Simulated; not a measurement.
Run report: GaAs, geometry relaxation

System: GaAs (F-43m, 2 atoms in the cell).
Method: DFT PBE, scalar-relativistic, plane waves, PAW, no spin polarisation.

The structure was made by swapping elements on the sites of another compound; it need not be a known phase. It belongs to a series of runs on one base structure; here: Sb -> As on all its sites, cell and atoms relaxed.

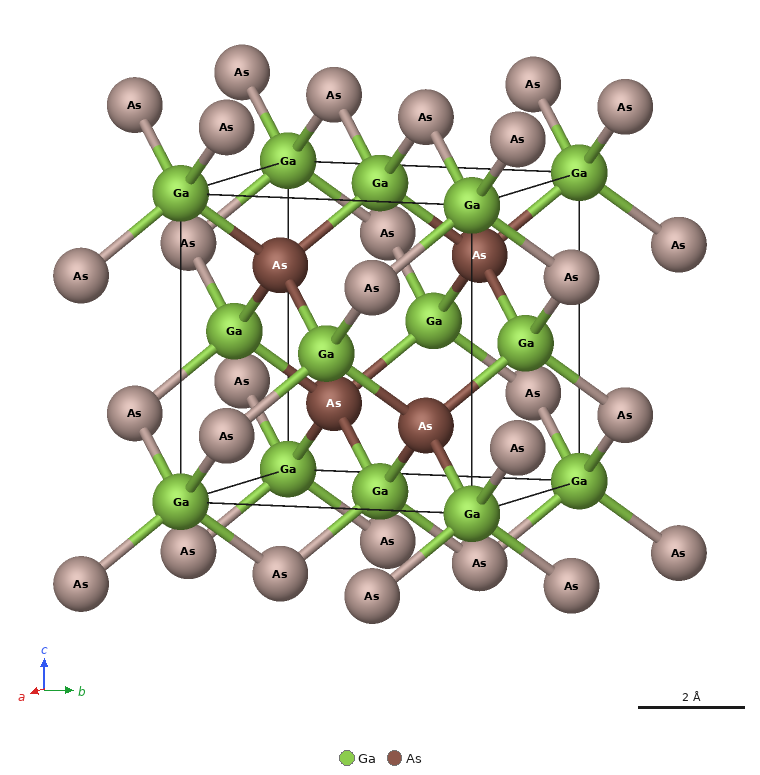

*The structure as given in the input (ball-and-stick view of the cell 4 times as large as that of the calculation, set on its symmetry axes, seen slightly off an axis; neighbours outside the cell are drawn fainter).*

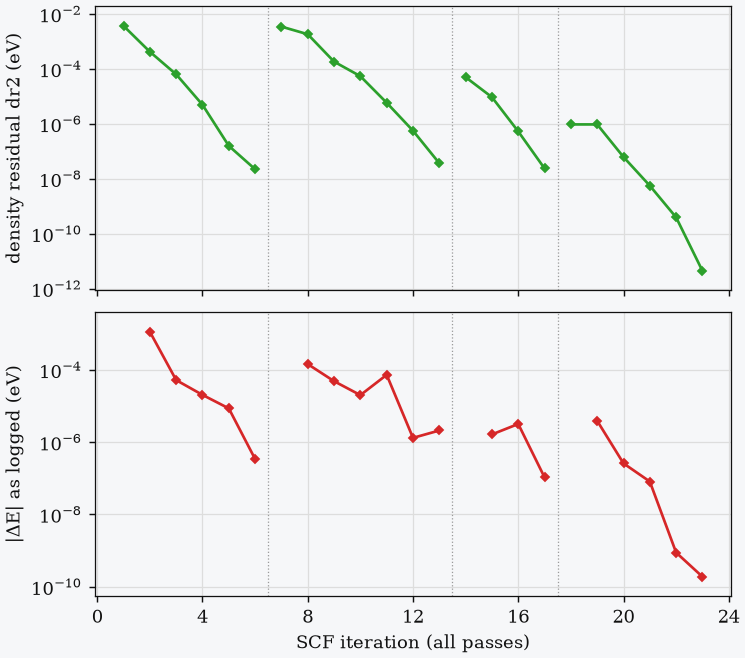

*Convergence of the self-consistent field: density residual dr2 and size of the energy change against the SCF iteration. The dotted lines part the SCF passes of the relaxation: geometry steps, rejected trials and re-solves on a re-selected basis.*

The passes take 6, 7, 4 and 6 iterations.

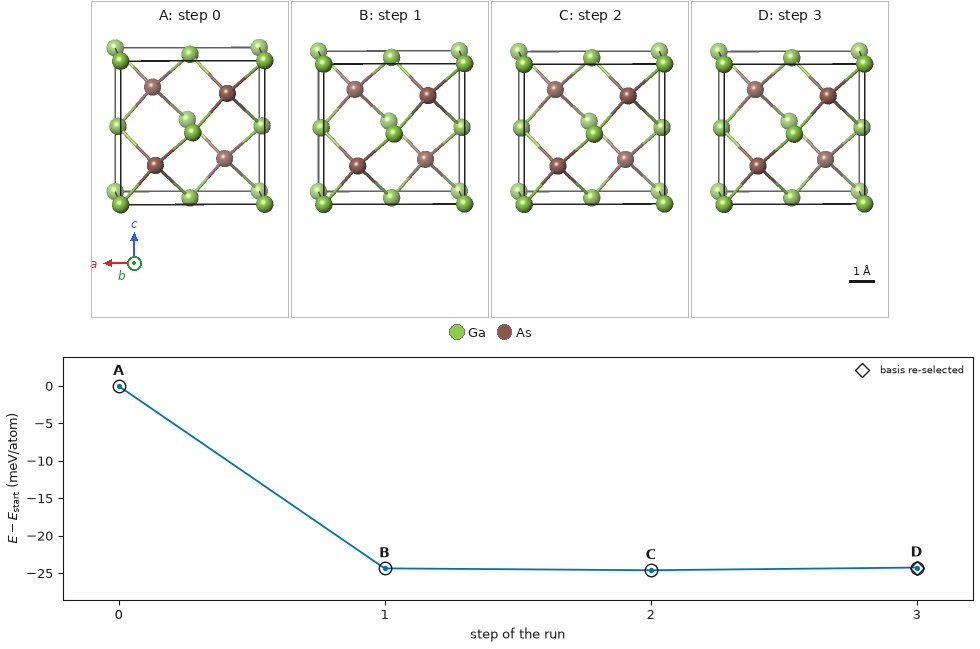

*Frames of the relaxation (ball-and-stick view of the cell 4 times as large as that of the calculation, set on its symmetry axes, seen at an oblique angle) above the curves, on which the letters mark them (the first geometry is step 0 here and step 1 in the log).*

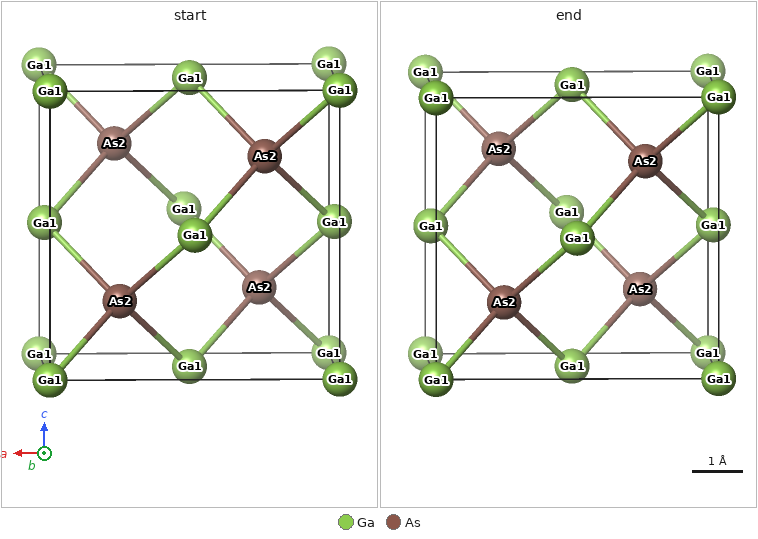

*Before (left) and after (right) the relaxation, at one scale (ball-and-stick view of the cell 4 times as large as that of the calculation, set on its symmetry axes, seen at an oblique angle).*

The atoms keep their places relative to the cell (all moves are under 0.005 Å). Cell: a = b = c 5.894 → 5.744 Å (−2.5 %). Volume −7.4 %. Among the contacts that change: Ga1–As2 2.552 → 2.487 Å. The space group stays F-43m (No. 216). The energy falls by 24.6 meV per atom in 2 geometry steps. All forces vanish by symmetry, so only the cell relaxes. The pressure goes from −3.85 to 0.06 GPa. A last SCF at the same geometry on a re-selected plane-wave basis shifts the energy by +0.4 meV per atom. (Atoms are counted from 1 in the order of the input.)

The input that produced these results follows, with the program's output.

### Input file
```yaml
crystal:
  lattice:
    - [0.0, 2.9468040899, 2.9468040899]
    - [2.9468040899, 0.0, 2.9468040899]
    - [2.9468040899, 2.9468040899, 0.0]
  atoms:
    - { symbol: Ga, position: [0.0, 0.0, 0.0] }
    - { symbol: As, position: [0.75, 0.75, 0.75] }
basis:
  ecutwfc: 420
kpoints:
  mp_grid: { grid: [12, 12, 12] }
hamiltonian:
  xc: pbe
scf:
  occupations: { method: gaussian, width: 0.1 }
output:
  forces: true
  stress: true
  eigenvalues: true
relax:
  adjacent_minimum: "off"
  f_tol: 0.01
  max_steps: 60
  cell: { stress_tol: 0.1 }
```

Launch command:
```bash
dft run input.yaml --threads 1 --pin off --max-ram 2560MiB --backend cpu --events-out ev --progress --plain --runs-dir out
```

### Log
```
Engine: dft, x86_64-unknown-linux-gnu
Pseudopotentials: kind: paw
Pseudopotential: Ga, paw, valence charge 13, recommended cutoff 420 eV (normal), Ga.paw
Pseudopotential: As, paw, valence charge 15, recommended cutoff 420 eV (normal), As.paw
Functional definition: PBE
  parameter kappa = 0.804
  parameter beta = 0.06672455060314922
  exchange = pbe_x(kappa = kappa, mu = beta*pi^2/3)
  correlation = pbe_c(beta = beta)
Crystal: 2 atoms, lattice volume = 51.178 Å³
Basis set: ecut = 420 eV, 965 PW (Γ), exchange–correlation on 60×60×60 points (8 copies of the dense FFT grid, shifted against one another)
Bands: 18, of which v1, the nominal top of the filled ones, is band 14 counted from 1 (13 counted from 0)
Symmetry: 24 space group operations
Space group: F-43m (ITA 216), of the structure as read, at distance tolerance 3.7e-5 Å
k-points: 72 of 1728 (time reversal used)
Non-local potential: Ga, projectors of the file, l = 0: 2, l = 1: 2, l = 2: 3, l = 3: 1
Non-local potential: As, projectors of the file, l = 0: 2, l = 1: 2, l = 2: 3, l = 3: 1
PAW form: soft (Blöchl's): semilocal exchange-correlation on the pseudo side does not see the compensation charge
PAW one-centre angular grid: Ga, 590 points (default); XC on 64 Gauss nodes
PAW one-centre angular grid: As, 590 points (default); XC on 64 Gauss nodes
Initial density: superposition of atomic densities (neutral atoms: chi_scale 0, normalization atom), corrected by the library's trained network
Initial wavefunctions: pseudopotential atomic-orbital guess
Functional: x = pbe(κ = 0.804, μ = 0.2195149727645171), c = pbe(β = 0.06672455060314922)
SCF iter   1: F=—  HF=-8639.813316 eV  |F-HF|=—  |Δ(HF+E_count)|=         —  Δρ=1.93e-3  dr2=3.64e-3  ethr=1.77e-3  ⟨swp⟩=5.3  Hψ=5942  notcnv=0
preconditioner: auto → none  [insulator: Δε(μ)=0.661 eV  Ē_g=14.922 eV  σ=0.100 eV  W_gap=0.80  n_scr=14 (ndim 8)  ℏωp=22.0 eV  f_vac=0.121  D(μ)=0.03/eV (n_scr^D=0)  ε∞_Penn≈3.2]
SCF iter   2: F=—  HF=-8639.812192 eV  |F-HF|=—  |Δ(HF+E_count)|=   1.12e-3  Δρ=8.36e-4  dr2=4.17e-4  ethr=1.30e-5  ⟨swp⟩=2.0  Hψ=2521  notcnv=0
SCF iter   3: F=—  HF=-8639.812140 eV  |F-HF|=—  |Δ(HF+E_count)|=   5.15e-5  Δρ=3.02e-4  dr2=6.27e-5  ethr=1.49e-6  ⟨swp⟩=2.0  Hψ=1945  notcnv=0
SCF iter   4: F=—  HF=-8639.812161 eV  |F-HF|=—  |Δ(HF+E_count)|=   2.01e-5  Δρ=1.03e-4  dr2=4.89e-6  ethr=2.24e-7  ⟨swp⟩=2.0  Hψ=1945  notcnv=0
SCF iter   5: F=—  HF=-8639.812169 eV  |F-HF|=—  |Δ(HF+E_count)|=   8.50e-6  Δρ=2.48e-5  dr2=1.56e-7  ethr=1.75e-8  ⟨swp⟩=3.0  Hψ=2305  notcnv=0
SCF iter   6: F=-8639.812169 eV  HF=-8639.812169 eV  |F-HF|=2.91e-8  |Δ(HF+E_count)|=   3.37e-7  Δρ=6.45e-6  dr2=2.20e-8  ethr=3.57e-10  ⟨swp⟩=5.1  Hψ=5901  notcnv=0
SCF 1 converged in 6 iterations: F = -8639.812169 eV  dr2 = 2.20e-8
  greatest PAW one-centre occupation: 0.999 electrons in one spin orbital (limit 2), on the As atom at site 1 (counted from 0), in its partial waves of l = 2
relax step   1: F+E_penalty+E_count = -8639.81216933 eV  Δ(F+E_penalty+E_count) = +0.000e0 eV  max|allowed force component| = 9.194e-17 eV/Å  Δτ_max = 0.0000 Å  P = -3.853 GPa  Ω = 51.178 Å³  (6 SCF iters, dr2 threshold 1.00e-7 eV, accepted)
Crystal: 2 atoms, lattice volume = 47.754 Å³
Basis set: ecut = 420 eV, 941 PW (Γ), exchange–correlation on 60×60×60 points (8 copies of the dense FFT grid, shifted against one another)
Initial density: handed on by an earlier stage of this run
Initial wavefunctions: those handed on with the density
iter 1 solved again at ethr=1.22e-5 eV; its pass at ethr=3.10e-3 eV (dr2=3.41e-3 eV) is discarded
SCF iter   1: F=—  HF=-8639.860864 eV  |F-HF|=—  |Δ(HF+E_count)|=         —  Δρ=2.47e-3  dr2=3.43e-3  ethr=1.22e-5  ⟨swp⟩=1.0  Hψ=7251  notcnv=0
preconditioner: auto → Kerker (q_TF=auto, 2.496 Å⁻¹)  [metal: Δε(μ)=0.107 eV  Ē_g=15.236 eV  σ=0.100 eV  W_gap=0.50  n_scr=14 (ndim 8)  ℏωp=22.8 eV  f_vac=0.077  D(μ)=0.02/eV (n_scr^D=0)]
SCF iter   2: F=—  HF=-8639.860721 eV  |F-HF|=—  |Δ(HF+E_count)|=   1.43e-4  Δρ=1.67e-3  dr2=1.81e-3  ethr=1.22e-5  ⟨swp⟩=1.0  Hψ=1296  notcnv=0
SCF iter   3: F=—  HF=-8639.860769 eV  |F-HF|=—  |Δ(HF+E_count)|=   4.81e-5  Δρ=4.30e-4  dr2=1.82e-4  ethr=6.47e-6  ⟨swp⟩=2.0  Hψ=2305  notcnv=0
SCF iter   4: F=—  HF=-8639.860789 eV  |F-HF|=—  |Δ(HF+E_count)|=   1.98e-5  Δρ=3.10e-4  dr2=5.37e-5  ethr=6.51e-7  ⟨swp⟩=2.0  Hψ=2305  notcnv=0
SCF iter   5: F=—  HF=-8639.860861 eV  |F-HF|=—  |Δ(HF+E_count)|=   7.21e-5  Δρ=1.10e-4  dr2=5.79e-6  ethr=1.92e-7  ⟨swp⟩=2.0  Hψ=1945  notcnv=0
SCF iter   6: F=—  HF=-8639.860862 eV  |F-HF|=—  |Δ(HF+E_count)|=   1.30e-6  Δρ=3.79e-5  dr2=5.56e-7  ethr=2.07e-8  ⟨swp⟩=2.0  Hψ=2305  notcnv=0
SCF iter   7: F=-8639.860865 eV  HF=-8639.860864 eV  |F-HF|=2.10e-7  |Δ(HF+E_count)|=   2.08e-6  Δρ=1.07e-5  dr2=3.64e-8  ethr=7.14e-10  ⟨swp⟩=6.0  Hψ=6047  notcnv=0
SCF 2 converged in 7 iterations: F = -8639.860865 eV  dr2 = 3.64e-8
relax step   2: F+E_penalty+E_count = -8639.86086454 eV  Δ(F+E_penalty+E_count) = -4.870e-2 eV  max|allowed force component| = 3.310e-17 eV/Å  Δτ_max = 0.0000 Å  P = -0.414 GPa  Ω = 47.754 Å³  energy of the carried Pulay correction = +6.605e-4 eV  (7 SCF iters, dr2 threshold 2.00e-7 eV, accepted)
Crystal: 2 atoms, lattice volume = 47.373 Å³
iter 1 solved again at ethr=1.84e-7 eV; its pass at ethr=3.10e-3 eV (dr2=5.16e-5 eV) is discarded
SCF iter   1: F=—  HF=-8639.861361 eV  |F-HF|=—  |Δ(HF+E_count)|=         —  Δρ=2.93e-4  dr2=4.95e-5  ethr=1.84e-7  ⟨swp⟩=2.0  Hψ=7053  notcnv=0
preconditioner: auto → none  [insulator: Δε(μ)=0.167 eV  Ē_g=15.255 eV  σ=0.100 eV  W_gap=0.73  n_scr=14 (ndim 8)  ℏωp=22.9 eV  f_vac=0.091  D(μ)=0.01/eV (n_scr^D=0)  ε∞_Penn≈3.3]
SCF iter   2: F=—  HF=-8639.861362 eV  |F-HF|=—  |Δ(HF+E_count)|=   1.62e-6  Δρ=1.38e-4  dr2=9.25e-6  ethr=1.77e-7  ⟨swp⟩=1.9  Hψ=1457  notcnv=0
SCF iter   3: F=—  HF=-8639.861365 eV  |F-HF|=—  |Δ(HF+E_count)|=   3.15e-6  Δρ=2.77e-5  dr2=5.24e-7  ethr=3.30e-8  ⟨swp⟩=3.0  Hψ=2154  notcnv=0
SCF iter   4: F=-8639.861365 eV  HF=-8639.861365 eV  |F-HF|=2.82e-8  |Δ(HF+E_count)|=   1.05e-7  Δρ=9.13e-6  dr2=2.35e-8  ethr=7.14e-10  ⟨swp⟩=5.2  Hψ=5964  notcnv=0
SCF 3 converged in 4 iterations: F = -8639.861365 eV  dr2 = 2.35e-8
relax step   3: F+E_penalty+E_count = -8639.86136525 eV  Δ(F+E_penalty+E_count) = -5.007e-4 eV  max|allowed force component| = 3.643e-17 eV/Å  Δτ_max = 0.0000 Å  P = +0.062 GPa  Ω = 47.373 Å³  energy of the carried Pulay correction = +7.369e-4 eV  (4 SCF iters, dr2 threshold 2.00e-7 eV, accepted)
Initial wavefunctions: pseudopotential atomic-orbital guess (no wavefunctions were taken with the density)
iter 1 solved again at ethr=1.92e-7 eV; its pass at ethr=3.10e-3 eV (dr2=5.39e-5 eV) is discarded
SCF iter   1: F=—  HF=-8639.860651 eV  |F-HF|=—  |Δ(HF+E_count)|=         —  Δρ=7.33e-5  dr2=9.43e-7  ethr=1.92e-7  ⟨swp⟩=2.4  Hψ=8791  notcnv=0
preconditioner: auto → none  [insulator: Δε(μ)=0.167 eV  Ē_g=15.253 eV  σ=0.100 eV  W_gap=0.73  n_scr=14 (ndim 8)  ℏωp=22.9 eV  f_vac=0.094  D(μ)=0.01/eV (n_scr^D=0)  ε∞_Penn≈3.3]
SCF iter   2: F=—  HF=-8639.860647 eV  |F-HF|=—  |Δ(HF+E_count)|=   3.85e-6  Δρ=6.68e-5  dr2=9.42e-7  ethr=3.37e-9  ⟨swp⟩=2.0  Hψ=2175  notcnv=0
SCF iter   3: F=—  HF=-8639.860647 eV  |F-HF|=—  |Δ(HF+E_count)|=   2.56e-7  Δρ=1.06e-5  dr2=6.14e-8  ethr=3.36e-9  ⟨swp⟩=2.0  Hψ=1932  notcnv=0
SCF iter   4: F=—  HF=-8639.860647 eV  |F-HF|=—  |Δ(HF+E_count)|=   8.05e-8  Δρ=3.88e-6  dr2=5.54e-9  ethr=2.19e-10  ⟨swp⟩=2.0  Hψ=1945  notcnv=0
SCF iter   5: F=—  HF=-8639.860647 eV  |F-HF|=—  |Δ(HF+E_count)|=  8.73e-10  Δρ=1.16e-6  dr2=3.89e-10  ethr=1.98e-11  ⟨swp⟩=2.0  Hψ=2305  notcnv=0
SCF iter   6: F=-8639.860647 eV  HF=-8639.860647 eV  |F-HF|=9.09e-12  |Δ(HF+E_count)|=  1.87e-10  Δρ=1.38e-7  dr2=4.39e-12  ethr=1.00e-12  ⟨swp⟩=4.0  Hψ=4594  notcnv=0
SCF 4 converged in 6 iterations: F = -8639.860647 eV  dr2 = 4.39e-12
relax step   4: F+E_penalty+E_count = -8639.86064715 eV  Δ(F+E_penalty+E_count) = +7.181e-4 eV  max|allowed force component| = 3.534e-17 eV/Å  Δτ_max = 0.0000 Å  P = +0.060 GPa  Ω = 47.373 Å³  stress off target by 5.98e-2 GPa  SCF on the basis re-selected at this cell (its energy is not comparable with the rows above)  (6 SCF iters)
basis re-selected at this cell: Δ(F+E_penalty+E_count) = +7.181e-4 eV, ΔP = -0.003 GPa vs the last step (what re-selecting the basis moved, of the pressure what is left beyond the Pulay correction that the steps carried, after the strain that the cell walked since its last selection, with what the two solves' SCF thresholds leave and, on support functions, any second-order correction that the steps lacked; it is no measure of the basis error at this ecutwfc). This SCF's stress stands 5.98e-2 GPa from its target on what of the cell is left free (relax.cell.stress_tol is 1.00e-1 GPa) and its largest allowed force component is 3.53e-17 eV/Å (relax.f_tol is 1.00e-2 eV/Å): within both
SCF converged after 6 iterations
Free energy (F): -8639.860647 eV
Harris-Foulkes:  -8639.860647 eV  (|F-HF|=9.09e-12)
Internal energy: -8639.860586 eV  (E = F + TS)
E sigma→0 (E₀):  -8639.860617 eV
Entropy (-TS):   -0.000061 eV (-0.031 meV/atom)
Fermi energy:    7.662502 eV
--- Per-component energies (eV) ---
  E_band       = -327.172734
  E_kinetic    = 218.203991
  E_local      = -3984.136381  (includes V_loc(G=0)·N_el)
  E_nonlocal   = -245.779945
  E_hartree    = 2000.508471
  E_xc         = -147.848008
  E_vxc        = -136.647705  (∫ρ·V_xc dr)
  E_paw        = -3824.399451  (= ΣΔE_a)
  E_vpaw       = -179.829483  (= ΣTr[D̂ρ^β])
  E_aug_tail   = -0.000109  (compensation charges beyond the density's cutoff)
  E_ewald      = -2656.409154
  E_smearing   = -0.000061  (= −TS)
  E_closure    = 0.000000  (closes the sum)
  Σ components = -8639.860647   (vs F -8639.860647, Δ=0.00e0)
--- Forces (eV/Å), atoms counted from 1 ---
  atom   1  Ga    -0.00000000    -0.00000000     0.00000000
  atom   2  As     0.00000000     0.00000000    -0.00000000
  max |Σ_I F_I| component: 6.81e-17 eV/Å
--- Stress (GPa, compression-positive) ---
        0.059751       0.000000       0.000000
        0.000000       0.059751       0.000000
        0.000000       0.000000       0.059751
  P = ⅓ Tr σ = 0.0598 GPa (0.598 kbar)
--- Band table (eV; the first three rows and the last of 72) ---
  k-point 0: bands = ["-27.5356", "-27.5356", "-27.5356", "-27.5275", "-27.5275", "-7.1503", "-7.1503", "-7.1503", "-7.0823", "-7.0823", "-4.8448", "7.5525", "7.5525", "7.5525", "7.7194", "11.2789", "11.2789", "11.2789"]
  k-point 1: bands = ["-27.5356", "-27.5356", "-27.5356", "-27.5275", "-27.5275", "-7.1553", "-7.1489", "-7.1489", "-7.0824", "-7.0824", "-4.7686", "6.2729", "7.4478", "7.4478", "8.6668", "11.4047", "11.4370", "11.4370"]
  k-point 2: bands = ["-27.5356", "-27.5355", "-27.5355", "-27.5275", "-27.5275", "-7.1686", "-7.1452", "-7.1452", "-7.0825", "-7.0825", "-4.5465", "4.8522", "7.1996", "7.1996", "8.9945", "11.7951", "11.7951", "12.0949"]
  k-point 71: bands = ["-27.5354", "-27.5351", "-27.5342", "-27.5276", "-27.5271", "-7.2344", "-7.1236", "-7.1122", "-7.0913", "-7.0790", "-2.5010", "1.1257", "4.2399", "4.4315", "11.9537", "12.2512", "12.8167", "13.5807"]
--- Relaxed structure (3 steps of the walk, 3 accepted, 1 SCFs on fresh bases) ---
  F+E_penalty+E_count = -8639.86064715 eV   max|allowed force component| = 3.534e-17 eV/Å   (the final SCF, on the basis selected at the relaxed cell)
  cell:  # Å, volume = 47.3730 Å³
    - [1.9871950928292798e-33, 2.871883885649728, 2.871883885649728]
    - [2.871883885649728, 6.878752244409046e-33, 2.871883885649728]
    - [2.871883885649728, 2.871883885649728, 3.872482745000649e-33]
  atoms:
    - { symbol: Ga, position: [1.2935153583269787e-33, -1.2826225974147516e-33, -1.0702137596263213e-33] }
    - { symbol: As, position: [0.7500000000000001, 0.7500000000000001, 0.7500000000000001] }
```

### Trajectory as extended XYZ (Å, eV, eV/Å), 4 frames, from step=1 to step=4
```
2
Lattice="0.0000 2.9468 2.9468 2.9468 0.0000 2.9468 2.9468 2.9468 0.0000" Properties=species:S:1:pos:R:3:forces:R:3 step=1 energy=-8639.81217 pressure_GPa=-3.85
Ga    0.0000    0.0000    0.0000    0.0000   0.0000   0.0000
As    4.4202    4.4202    4.4202    0.0000   0.0000   0.0000
2
Lattice="0.0000 2.8796 2.8796 2.8796 0.0000 2.8796 2.8796 2.8796 0.0000" Properties=species:S:1:pos:R:3:forces:R:3 step=2 energy=-8639.86087 pressure_GPa=-0.41
Ga    0.0000    0.0000    0.0000    0.0000   0.0000   0.0000
As    4.3194    4.3194    4.3194    0.0000   0.0000   0.0000
2
Lattice="0.0000 2.8719 2.8719 2.8719 0.0000 2.8719 2.8719 2.8719 0.0000" Properties=species:S:1:pos:R:3:forces:R:3 step=3 energy=-8639.86137 pressure_GPa=0.06
Ga    0.0000    0.0000    0.0000    0.0000   0.0000   0.0000
As    4.3078    4.3078    4.3078    0.0000   0.0000   0.0000
2
Lattice="0.0000 2.8719 2.8719 2.8719 0.0000 2.8719 2.8719 2.8719 0.0000" Properties=species:S:1:pos:R:3:forces:R:3 step=4 energy=-8639.86065 pressure_GPa=0.06
Ga    0.0000    0.0000    0.0000    0.0000   0.0000   0.0000
As    4.3078    4.3078    4.3078    0.0000   0.0000   0.0000
```

### Results in brief

| quantity | value |
| --- | --- |
| outcome | converged |
| space group (tolerance 0.01 Å) | F-43m (216) |
| electrons treated | 28 |
| free energy | −8639.8606 eV |
| Fermi energy | 7.663 eV |
| gap on the k-point mesh | 0.17 eV |
| pressure | 0.06 GPa |
| final volume | 47.37 Å³ |
| largest force (length of the vector) at the end | under 0.001 eV/Å |
| final cell | a = 4.061 Å, b = 4.061 Å, c = 4.061 Å, α = 60.00°, β = 60.00°, γ = 60.00° |
| hardware | 1 thread of Intel Xeon @ 2.70GHz, 189 GiB of memory available, shared host |
| wall time | 36 s |
| peak memory | 0.42 GiB |
